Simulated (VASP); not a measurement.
# TiFe: energy above the lowest point against volume scale, fitted and tested on a withheld row

System: TiFe, 1 Ti and 1 Fe in the cell, space group Pm-3m. From the study “TiFe: structure and properties in VASP”.

Method: r2SCAN with rVV10, spin-polarised from a ferrimagnetic start; plane waves and PAW (Ti_sv, Fe) (VASP 6.6.1). Settings shared by all rows: PAW datasets (Ti_sv, Fe), PAW release PBE 64, 8×8×8 k-mesh, ENCUT 400 eV, ISMEAR 1, SIGMA 0.2 eV, starting moments -0.35 0.51 μB. Each value belongs to the state of the run that gave it; which state is the ground state of this level was not settled, though the lowest energy at equal settings points to it. The k-sampling is coarse for a metal, so the Fermi level, moments, pressures and the shape of the cell carry errors. Only a few collinear orders were tried, on the cell as listed. No search among competing phases was made, and a listed structure need not be the one stable at ambient conditions. All values are for a static lattice at zero temperature.

Results; the value marked ? is withheld:

```csv
volume scale,energy above the lowest point (meV/atom)
0.94,37.34
0.96,?
0.98,4.99
1,0.00
1.02,1.70
1.04,9.59
1.06,22.81
```

Q: Fit the rows given and predict the energy above the lowest point at volume scale = 0.96.

**Law.** Energy against volume follows the Birch–Murnaghan form, which is a polynomial in the Eulerian strain: third order, a cubic in t = (V/1)^(−2/3) − 1. In symbols, E = c0 + c1 t + c2 t² + c3 t³, with energy above the lowest point in meV/atom.

**Fit.** Least squares on 6 rows gives c0 = 0.029283, c1 = 112.862, c2 = 18524 and c3 = -3875.98.

```csv
volume scale,t,computed,fit,computed − fit
0.94,0.042113,37.34,37.345,-0.005
0.98,0.01356,4.99,4.956,0.034
1,0,0.00,0.029,-0.029
1.02,-0.013115,1.70,1.744,-0.044
1.04,-0.025808,9.59,9.521,0.069
1.06,-0.038101,22.81,22.835,-0.025
```

The slope vanishes at t = -0.003043, so the minimum lies at V = 1 × (1 + t)^(−3/2) = 1.005.

**Prediction.** At volume scale = 0.96, t = 0.027588, so the law predicts 17.161 meV/atom. The computed value is 17.02 meV/atom, 0.141 below the prediction. The row lies between fitted rows, so this is an interpolation. The miss is 3.6 times the rms residual of the fit, 0.039.

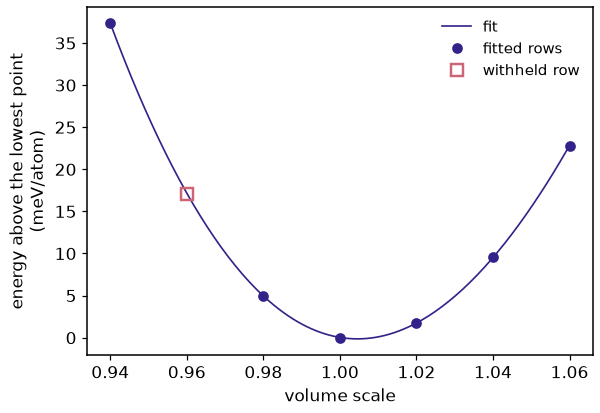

The rows, the fitted law and the withheld row.

Wall times in the study that this comes from, which may hold more runs than are used here (VASP, SCF, r2SCAN+rVV10, spin-polarised, TiFe, 2 atoms, k-mesh 8×8×8, cutoff 400 eV): 6 runs, 21 to 24 s each, on 4 MPI ranks of AMD EPYC 9R45 (Zen 5), shared host.

[Lines on the potential files, build, host, timing and source positions are cut from VASP's logs without a mark.]

[Logs are printed without paths, hosts, clocks, repeated set-up lines and the standing remarks that a program may print on its own settings, such as how far it seeks lower states.]

[Hosts, paths, dates, database ids (printed as entryN), source tags and the programs' standing remarks are cut or masked in the printed files.]

[A measured line is paired with the nearest computed mode of its activity, which favours agreement.]

[In band tables of VASP the shares of atoms and orbitals are scaled to a sum of 1 inside the atoms' spheres.]
